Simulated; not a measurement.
# GaAs (F-43m): given cell or relaxed cell?

Aim: gaps of GaAs (F-43m) at the database cell and after a full relaxation.

Method: PBE, HSE06 and G0W0, plane waves, PAW.

**What was measured.**

- Gap 1.51 eV: band-edge emission energy from PL (direct gap at Gamma); photoluminescence, 633 nm excitation; 77 K; bulk crystal (MBE GaAs matrix around a thin InAs wetting layer on semi-insulating GaAs (100)) (“Photoluminescence of InAs/GaAs quantum dots under direct two-photon excitation”, 2020, pmc:7331710).

- Gap 1.412 ± 0.01 eV: direct gap E0 at Gamma from ellipsometry; variable-angle spectroscopic ellipsometry, parametric critical-point fit; 300 K; bulk crystal (semi-insulating GaAs(001) reference substrate with native oxide) (“Evidence of valence band perturbations in GaAsN/GaAs(001): A combined variable-angle spectroscopic ellipsometry and modulated photoreflectance investigation”, 2008, arxiv:0805.2212).

- Gap 1.42 eV: band-edge photoluminescence emission energy of the GaAs substrate; time-integrated photoluminescence; 300 K; bulk crystal ((001) GaAs substrate beneath GaBiAs epilayers) (“Investigation of the anisotropic electron g factor as a probe of the electronic structure of GaBixAs1-x/GaAs epilayers”, 2014, arxiv:1409.8467).

- Gap 1.418 ± 0.005 eV: direct gap E0 at Gamma from PR; modulated photoreflectance, low-field lineshape fit; 300 K; bulk crystal (semi-insulating GaAs(001) reference substrate) (“Evidence of valence band perturbations in GaAsN/GaAs(001): A combined variable-angle spectroscopic ellipsometry and modulated photoreflectance investigation”, 2008, arxiv:0805.2212).

### Step 1. The structure

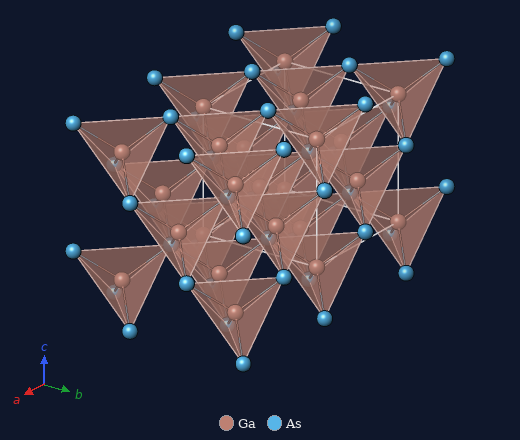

The starting structure, seen from a free direction (gallium pink, arsenic blue). 2×1×1 cells are drawn. This picture shows the conventional cell, with its axes. Some periodic images of atoms are drawn too.

Coordinates:

```cif
data_structure
_symmetry_space_group_name_H-M 'F-43m'
_symmetry_Int_Tables_number 216
_cell_length_a 5.6537
_cell_length_b 5.6537
_cell_length_c 5.6537
_cell_angle_alpha 90.000
_cell_angle_beta 90.000
_cell_angle_gamma 90.000
_cell_volume 180.72
loop_
_atom_site_label
_atom_site_type_symbol
_atom_site_symmetry_multiplicity
_atom_site_Wyckoff_symbol
_atom_site_fract_x
_atom_site_fract_y
_atom_site_fract_z
_atom_site_occupancy
Ga1 Ga 4 a 0.00000 0.00000 0.00000 1
As1 As 4 d 0.25000 0.25000 0.75000 1
```

The cell and positions come from the Crystallography Open Database and are kept as given unless a step says otherwise. The default PAW set here is soft_1. Its files were made with PBE.

### Step 2. PBE bands at the given cell

Levels along a band path, at the cheap level, show where the edges lie and whether the meshes to come will hold them.

This step: DFT, PBE, plane waves, PAW.

Contents of input.yaml:

```yaml
crystal:
  lattice:
    - [0.0, 2.82685, 2.82685]
    - [2.82685, 0.0, 2.82685]
    - [2.82685, 2.82685, 0.0]
  atoms:
    - { symbol: Ga, position: [0.0, 0.0, 0.0] }
    - { symbol: As, position: [0.25, 0.25, 0.25] }
kpoints:
  mp_grid: { grid: [8, 8, 8] }
  band_path:
    path:
      - [[0.0, 0.0, 0.0], [-0.5, -0.5, 0.0], [-0.375, -0.375, 0.25]]
      - [[-0.375, 0.0, 0.375], [0.0, 0.0, 0.0], [0.0, 0.0, 0.5], [-0.5, -0.25, 0.25], [-0.5, -0.5, 0.0]]
    npoints: 10
hamiltonian:
  xc: pbe
  pseudopotentials: { kind: paw, paw: { folder: "./paw" } }
scf:
  occupations: { method: fermi_dirac, width: 0.02 }
  n_extra_bands: 4
output:
  eigenvalues: true
  write_density: true
  write_potential: true
  elf: true
  volumetric_format: npy
```

The run is started by

```console
$ dft run input.yaml --threads 3 --pin off --max-ram 92160MiB --backend cuda --events-out ev --progress --plain --runs-dir out --devices 1 --max-vram 13GiB
```

Numbers of over 12 decimals in the logs are rounded to 6 here.

What it wrote:

```text
scf.n_extra_bands = 4 over 14 filled bands (N_el = 28.0): the run solves 18 bands
GPUs: using 1 of 1 available (devices: 1).
Engine: dft, x86_64-unknown-linux-gnu
Pseudopotentials: kind: paw
Pseudopotential: Ga, paw, valence charge 13, recommended cutoff 420 eV (normal), <dir>
Pseudopotential: As, paw, valence charge 15, recommended cutoff 420 eV (normal), <dir>
Functional definition: PBE
  parameter kappa = 0.804
  parameter beta = 0.066725
  exchange = pbe_x(kappa = kappa, mu = beta*pi^2/3)
  correlation = pbe_c(beta = beta)
device memory: the entry about to start is reckoned to put 0.8 GiB on a device that reports 77.4 GiB free (of which the cap on the GPU budget leaves the run 13.0 GiB)
GPU FFT provider: cuFFT
GPU libraries: cuBLAS 13.8.2, cuFFT 12.4.0, cuSOLVER 12.3.4
Crystal: 2 atoms, lattice volume = 45.179 Å³
Basis set: ecut = 420 eV, 893 PW (Γ)
Bands: 18, of which v1, the nominal top of the filled ones, is band 14 counted from 1 (13 counted from 0)
Symmetry: 24 space group operations
Space group: F-43m (ITA 216), of the structure as read, at distance tolerance 3.6e-5 Å
k-points: 29 of 512 (time reversal used)
Non-local potential: Ga, projectors of the file, l = 0: 2, l = 1: 2, l = 2: 3, l = 3: 1
Non-local potential: As, projectors of the file, l = 0: 2, l = 1: 2, l = 2: 3, l = 3: 1
PAW form: soft (Blöchl's): semilocal exchange-correlation on the pseudo side does not see the compensation charge
PAW one-centre angular grid: Ga, 590 points (default); XC on 64 Gauss nodes
PAW one-centre angular grid: As, 590 points (default); XC on 64 Gauss nodes
Initial density: superposition of atomic densities (chi_scale 0.1, normalization cell, long waves kept (reshape's long-wave potential 0.00 eV rms))
Initial wavefunctions: pseudopotential atomic-orbital guess
GPU buffer pool allocated for 19683 grid points (all kernels)
GPU transforms: local potential and band sums: pruned to the plane-wave sphere, on 25×27×27
Functional: x = pbe(κ = 0.804, μ = 0.219515), c = pbe(β = 0.066725)
SCF iter   1: F=—  HF=-8639.930897 eV  |F-HF|=—  |Δ(HF+E_count)|=         —  Δρ=4.35e-2  dr2=4.79e-1  ethr=3.10e-3  ⟨swp⟩=5.7  Hψ=2542  notcnv=0
preconditioner: auto → none  [insulator: Δε(μ)=0.521 eV  Ē_g=15.731 eV  σ=0.020 eV  W_gap=1.00  n_scr=14 (ndim 8)  ℏωp=23.4 eV  f_vac=0.001  D(μ)=0.00/eV (n_scr^D=0)  ε∞_Penn≈3.2]
SCF iter   2: F=—  HF=-8639.859051 eV  |F-HF|=—  |Δ(HF+E_count)|=   7.18e-2  Δρ=1.91e-2  dr2=9.03e-2  ethr=1.71e-3  ⟨swp⟩=2.0  Hψ=870  notcnv=0
SCF iter   3: F=—  HF=-8639.851262 eV  |F-HF|=—  |Δ(HF+E_count)|=   7.79e-3  Δρ=4.89e-3  dr2=6.04e-3  ethr=3.22e-4  ⟨swp⟩=2.1  Hψ=906  notcnv=0
SCF iter   4: F=—  HF=-8639.846188 eV  |F-HF|=—  |Δ(HF+E_count)|=   5.07e-3  Δρ=7.95e-4  dr2=1.19e-4  ethr=2.16e-5  ⟨swp⟩=2.1  Hψ=902  notcnv=0
SCF iter   5: F=—  HF=-8639.846212 eV  |F-HF|=—  |Δ(HF+E_count)|=   2.41e-5  Δρ=2.22e-4  dr2=1.72e-5  ethr=4.27e-7  ⟨swp⟩=2.0  Hψ=928  notcnv=0
SCF iter   6: F=—  HF=-8639.846300 eV  |F-HF|=—  |Δ(HF+E_count)|=   8.71e-5  Δρ=5.24e-5  dr2=8.44e-7  ethr=6.15e-8  ⟨swp⟩=2.0  Hψ=928  notcnv=0
SCF iter   7: F=-8639.846300 eV  HF=-8639.846300 eV  |F-HF|=4.13e-8  |Δ(HF+E_count)|=   4.81e-7  Δρ=9.93e-6  dr2=3.13e-8  ethr=3.57e-10  ⟨swp⟩=4.3  Hψ=2012  notcnv=0
SCF 1 converged in 7 iterations: F = -8639.846300 eV  dr2 = 3.13e-8
[...]
device memory: the entry about to start is reckoned to put 1.0 GiB on a device that reports 77.9 GiB free (of which the cap on the GPU budget leaves the run 13.0 GiB)
NSCF: frozen V_eff on 62 k-points, pencils in batches of 32, up to order 80
SCF converged after 7 iterations
Free energy (F): -8639.846300 eV
Harris-Foulkes:  -8639.846300 eV  (|F-HF|=4.13e-8)
Internal energy: -8639.846300 eV  (E = F + TS)
E sigma→0 (E₀):  -8639.846300 eV
Fermi energy:    8.195793 eV
--- Per-component energies (eV) ---
  E_band       = -319.249957
  E_kinetic    = 209.955679
  E_local      = -3658.205690  (includes V_loc(G=0)·N_el)
  E_nonlocal   = -486.248284
  E_hartree    = 2132.255820
  E_xc         = -134.006565
  E_vxc        = -130.100176  (∫ρ·V_xc dr)
  E_paw        = -4004.869235  (= ΣΔE_a)
  E_vpaw       = -519.155861  (= ΣTr[D̂ρ^β])
  E_aug_tail   = -0.000239  (compensation charges beyond the density's cutoff)
  E_ewald      = -2698.727786
  E_smearing   = -0.000000  (= −TS)
  E_closure    = 0.000000  (closes the sum)
  Σ components = -8639.846300   (vs F -8639.846300, Δ=0.00e0)
--- Band table (eV; the first three rows and the last of 29) ---
  k-point 0: bands = [... 10 lower, -4.8007, 7.9258, 7.9258, 7.9258, 8.4439, 11.6659, 11.6659, 11.6659]
  k-point 1: bands = [... 10 lower, -4.6180, 5.9652, 7.6901, 7.6901, 9.5190, 12.0133, 12.0133, 12.1254]
  k-point 2: bands = [... 10 lower, -4.1082, 3.7922, 7.2487, 7.2487, 9.3801, 12.5313, 12.5313, 13.8831]
  k-point 28: bands = [... 10 lower, -2.2435, 1.3045, 4.3954, 4.5886, 12.5493, 12.6495, 13.3421, 13.9768]
```

It took 2.7 s on 1 × NVIDIA H100 80GB HBM3 (shared by 6 runs) with 3 threads of AMD EPYC 7R13 (Zen 3), shared host; peak memory 0.92 GiB.

The column dr2 measures how far the density is from self-consistency, as an energy; F and HF (Harris–Foulkes) agree once it is small.

Numbers from this step:

```yaml
filled_bands: 14
gap: 0.5181 eV
valence_top_at: Γ
conduction_bottom_at: Γ
least_direct_gap: 0.5181 eV
```

The gap is direct, at Γ.

### Step 3. The relaxed cell

Cell and ions were relaxed with PBE; that run is not shown. It left this cell:

The structure is cubic, space group F-43m (No. 216). The conventional cell has a = 5.744 Å, b = 5.744 Å, c = 5.744 Å, α = 90.00°, β = 90.00°, γ = 90.00°. Nearest to Ga lie 4 As at 2.49 Å. Nearest to As lie 4 Ga at 2.49 Å. Farther neighbours are not listed.

### Step 4. PBE at the relaxed cell

The cell differs from the one that the last finished run ended in (a 3.998 → 4.062 Å, b 3.998 → 4.062 Å, c 3.998 → 4.062 Å).

input.yaml, the sections that differ from step 2:

```yaml
crystal:
  lattice:
    - [0.0, 2.8722361193, 2.8722361193]
    - [2.8722361193, 0.0, 2.8722361193]
    - [2.8722361193, 2.8722361193, 0.0]
  atoms:
    - { symbol: Ga, position: [0.0, 0.0, 0.0] }
    - { symbol: As, position: [0.25, 0.25, 0.25] }
output:
  eigenvalues: true
# kpoints, hamiltonian, scf: as in step 2
```

What it wrote:

```text
[...]
GPUs: using 1 of 1 available (devices: 1).
[...]
GPU FFT provider: cuFFT
GPU libraries: cuBLAS 13.8.2, cuFFT 12.4.0, cuSOLVER 12.3.4
Crystal: 2 atoms, lattice volume = 47.390 Å³
Basis set: ecut = 420 eV, 941 PW (Γ)
Bands: 18, of which v1, the nominal top of the filled ones, is band 14 counted from 1 (13 counted from 0)
[... 1 set-up line as in the run before ...]
[...]
Fermi energy:    7.398635 eV
[...]
--- Band table (eV; the first three rows and the last of 29) ---
  k-point 0: bands = [... 10 lower, -5.0895, 7.3046, 7.3046, 7.3046, 7.4704, 11.0295, 11.0295, 11.0295]
  k-point 1: bands = [... 10 lower, -4.9195, 5.3128, 7.0862, 7.0862, 8.6726, 11.3562, 11.3562, 11.4139]
  k-point 2: bands = [... 10 lower, -4.4461, 3.2582, 6.6725, 6.6725, 8.6038, 11.8579, 11.8579, 13.0340]
  k-point 28: bands = [... 10 lower, -2.7473, 0.8799, 3.9933, 4.1847, 11.7038, 12.0020, 12.5664, 13.3329]
[key lines of the parts left out:]
SCF converged after 7 iterations
Free energy (F): -8639.868100 eV
```

Run time: 15 s. Hardware: 1 × NVIDIA H100 80GB HBM3 (shared by 6 runs) with 3 threads; peak memory 0.88 GiB; 2.5 s of CPU time.

Numbers from this step:

| Property | Result |
| --- | --- |
| gap | 0.1658 eV |
| valence top at | Γ |
| conduction bottom at | Γ |
| least direct gap | 0.1658 eV |

The gap is direct, at Γ.

### Step 5. HSE06 at the relaxed cell

HSE06 mixes in a quarter of exact exchange at short range. Exchange couples all pairs of k points, which makes a full band path dear, so levels are read on the mesh and at chosen points.

This step: DFT, HSE06, plane waves, PAW.

input.yaml, the sections that differ from step 4:

```yaml
kpoints:
  mp_grid: { grid: [4, 4, 4] }
  band_path:
    path:
      - [0.0, 0.0, 0.0]
      - [-0.5, -0.5, 0.0]
      - [-0.375, -0.375, 0.25]
      - [-0.375, 0.0, 0.375]
      - [0.0, 0.0, 0.5]
      - [-0.5, -0.25, 0.25]
    npoints: 1
hamiltonian:
  xc: hse06
  pseudopotentials: { kind: paw, paw: { folder: "./paw" } }
scf:
  occupations: { method: fixed }
  n_extra_bands: 4
# crystal, output: as in step 4
```

What it wrote:

```text
[...]
GPUs: using 1 of 1 available (devices: 1).
[...]
davidson cushion auto → on  (no smearing: the cushion is to keep the highest requested band from converging to the state above it; pin scf.eigensolver.cushion to override)
[...]
GPU FFT provider: cuFFT
GPU libraries: cuBLAS 13.8.2, cuFFT 12.4.0, cuSOLVER 12.3.4
Crystal: 2 atoms, lattice volume = 47.390 Å³
Basis set: ecut = 420 eV, 941 PW (Γ)
[...]
E sigma→0 (E₀):  -8641.456868 eV
Fermi energy:    6.916664 eV
[...]
--- Band table (eV; the first three rows and the last of 8) ---
  k-point 0: bands = [... 10 lower, -6.6548, 6.9167, 6.9167, 6.9167, 7.9883, 11.4334, 11.4334, 11.4334]
  k-point 1: bands = [... 10 lower, -5.9555, 2.6391, 6.2413, 6.2413, 9.0169, 12.3133, 12.3133, 13.6106]
  k-point 2: bands = [... 10 lower, -4.8764, -0.0106, 5.7581, 5.7581, 8.5559, 12.3536, 12.3536, 15.5060]
  k-point 7: bands = [... 10 lower, -4.0651, -0.0320, 3.3296, 3.5588, 12.3145, 12.3493, 13.1403, 13.7539]
[key lines of the parts left out:]
Free energy (F): -8641.456868 eV
```

The job ended after 24 s (1 × NVIDIA H100 80GB HBM3 (shared by 6 runs) with 3 threads; peak memory 1 GiB).

This step gave:

* gap: 1.072 eV
* valence top at: Γ
* conduction bottom at: Γ
* least direct gap: 1.072 eV

The gap stands +0.91 eV against PBE.

### Step 6. G0W0 at the relaxed cell

G0W0 replaces the xc potential by the self-energy, built once from these orbitals. Only a window of levels is corrected, while the sums run over the empty bands that the input names.

This step: G0W0 on PBE, plane waves, PAW.

Contents of input.yaml:

```yaml
crystal:
  lattice:
    - [0.0, 2.8722361193, 2.8722361193]
    - [2.8722361193, 0.0, 2.8722361193]
    - [2.8722361193, 2.8722361193, 0.0]
  atoms:
    - { symbol: Ga, position: [0.0, 0.0, 0.0] }
    - { symbol: As, position: [0.25, 0.25, 0.25] }
kpoints:
  mp_grid: { grid: [6, 6, 6] }
hamiltonian:
  xc: pbe
  pseudopotentials: { kind: paw, paw: { folder: "./paw" } }
scf:
  occupations: { method: fixed }
gw:
  n_empty_bands: 141
  ecut_chi: 120
  qp_bands: [v2, c2]
  qp_kpoints: band_edges
  screening: { model: contour_deformation }
```

What it wrote:

```text
GPUs: using 1 of 1 available (devices: 1).
[...]
GPU FFT provider: cuFFT
GPU libraries: cuBLAS 13.8.2, cuFFT 12.4.0, cuSOLVER 12.3.4
Crystal: 2 atoms, lattice volume = 47.390 Å³
Basis set: ecut = 420 eV, 941 PW (Γ)
Bands: 18, of which v1, the nominal top of the filled ones, is band 14 counted from 1 (13 counted from 0)
[... 1 set-up line as in the run before ...]
[...]
k-points: 16 of 216 (time reversal used)
[...]
1    16     11.5478    -7.7829    -4.4654   -12.2864  0.7374    11.5860    11.5859  root
[...]
12    13      4.7984   -15.4261     2.0514   -12.8421  0.7185     4.2482     4.2658  root
    12    14      4.7984   -15.4261     2.0514   -12.8421  0.7185     4.2482     4.2658  root
    12    15      8.8649    -6.6545    -3.7256   -10.2124  0.7683     8.6982     8.6973  root
    12    16      8.9920    -8.0877    -3.7442   -11.7820  0.7611     8.9422     8.9420  root
[key lines of the parts left out:]
SCF converged after 7 iterations
Free energy (F): -8639.847887 eV
Fermi energy:    7.312085 eV
```

Run time: 25 s. Hardware: 1 × NVIDIA H100 80GB HBM3 (shared by 6 runs) with 3 threads; peak memory 1.2 GiB.

This step gave:

```yaml
bands_summed: 155
rpa_eps_infinity_on_this_mesh_eigenvalues: 984.1, 984.1, 984.1
plane_waves_in_the_screening_matrix: 137
g0w0_gap_on_the_mesh: 0.8733 eV
k_of_the_valence_top: 0, 0, 0
k_of_the_conduction_bottom: 0, 0, 0
starting_gap_on_the_mesh: 0.1633 eV
least_direct_g0w0_gap_on_the_computed_points: 0.8733 eV
```

The gap on the mesh goes from 0.16 eV to 0.87 eV, a correction of +0.71 eV. Between the two edge states, bare exchange in place of the xc potential would open the gap by 5.26 eV, and correlation takes back 4.55 eV.

### Step 7. G0W0 at the given cell

input.yaml, the sections that differ from step 6:

```yaml
crystal:
  lattice:
    - [0.0, 2.82685, 2.82685]
    - [2.82685, 0.0, 2.82685]
    - [2.82685, 2.82685, 0.0]
  atoms:
    - { symbol: Ga, position: [0.0, 0.0, 0.0] }
    - { symbol: As, position: [0.25, 0.25, 0.25] }
gw:
  n_empty_bands: 134
  ecut_chi: 120
  qp_bands: [v2, c2]
  qp_kpoints: band_edges
  screening: { model: contour_deformation }
# kpoints, hamiltonian, scf: as in step 6
```

What it wrote:

```text
GPUs: using 1 of 1 available (devices: 1).
[...]
GPU FFT provider: cuFFT
GPU libraries: cuBLAS 13.8.2, cuFFT 12.4.0, cuSOLVER 12.3.4
Crystal: 2 atoms, lattice volume = 45.179 Å³
Basis set: ecut = 420 eV, 893 PW (Γ)
Bands: 18, of which v1, the nominal top of the filled ones, is band 14 counted from 1 (13 counted from 0)
[... 1 set-up line as in the run before ...]
[...]
k-points: 16 of 216 (time reversal used)
[...]
1    16     12.2146    -7.9984    -4.4533   -12.5239  0.7390    12.2871    12.2868  root
[...]
12    13      5.2564   -15.6704     2.0971   -13.0194  0.7208     4.6745     4.7025  root
    12    14      5.2564   -15.6704     2.0971   -13.0194  0.7208     4.6745     4.7025  root
    12    15      9.3994    -6.8910    -3.7166   -10.4650  0.7675     9.2578     9.2569  root
    12    16      9.5941    -8.1810    -3.7542   -11.9072  0.7615     9.5661     9.5661  root
[key lines of the parts left out:]
SCF converged after 7 iterations
Free energy (F): -8639.826293 eV
Fermi energy:    7.933069 eV
```

Run time: 22 s. Hardware: 1 × NVIDIA H100 80GB HBM3 (shared by 6 runs) with 3 threads; peak memory 1.1 GiB.

This step gave:

```
bands summed                                 : 148
RPA ε∞ on this mesh (eigenvalues)            : 50.11, 50.11, 50.11
plane waves in the screening matrix          : 137
G0W0 gap on the mesh                         : 1.285 eV
k of the valence top                         : 0, 0, 0
k of the conduction bottom                   : 0, 0, 0
starting gap on the mesh                     : 0.5160 eV
least direct G0W0 gap on the computed points : 1.285 eV
```

The gap on the mesh goes from 0.52 eV to 1.28 eV, a correction of +0.77 eV. Between the two edge states, bare exchange in place of the xc potential would open the gap by 5.55 eV, and correlation takes back 4.78 eV.

### Step 8. Together

G0W0 rows are gaps on the mesh, lowered by the amount that the mesh misses the start's edges, a rough step that assumes the same correction there.

```
   level  given cell (eV)  relaxed cell (eV)  change (eV)
     PBE             0.52               0.17        −0.35
   HSE06                -               1.07            -
G0W0@PBE             1.28               0.87        −0.41
```

### Step 9. What came out

```json
{"volume change": "+4.9 %", "PBE, given cell": "0.52 eV", "PBE, relaxed cell": "0.17 eV", "HSE06, relaxed cell": "1.07 eV", "G0W0@PBE, relaxed cell": "0.87 eV", "G0W0@PBE, given cell": "1.28 eV", "known limits": "not at the basis limit; mesh may overstate the screening; no spin-orbit coupling; coarse k mesh"}
```

**Reading.** Relaxation changes the volume by +4.9 % and the gap by −0.35 eV (PBE) and −0.41 eV (G0W0@PBE). Bands and cutoff are finite, so the gap is not at the basis limit. The miss can reach some tenths of an eV and take either sign; the mesh is an error of its own. The 6×6×6 mesh is coarse for this cell (its supercell is 24 Å along the shortest edge). The RPA ε∞ on it, from the PBE start, is 50.11; such meshes misread the long-range screening, most where the gap is narrow. The RPA ε∞ on this mesh reaches over 25; with a narrow direct gap a coarse mesh can overstate it, and the correction is then too small. The many-body steps are scalar-relativistic: spin-orbit coupling is not in them.

[Paths, hosts, dates, memory and timing lines, banners, echoed tables and standing remarks are left out of the program output.]

[Logs are printed without paths, hosts, clocks, repeated set-up lines and the standing remarks that a program may print on its own settings, such as how far it seeks lower states.]

[Runs of the session that timed out or met a known fault of the program may be left out.]

[Cells called generated may have been cut or substituted from an entry of the Crystallography Open Database or the Materials Project.]

[Hosts, paths, dates, database ids (printed as entryN), source tags and the programs' standing remarks are cut or masked in the printed files.]
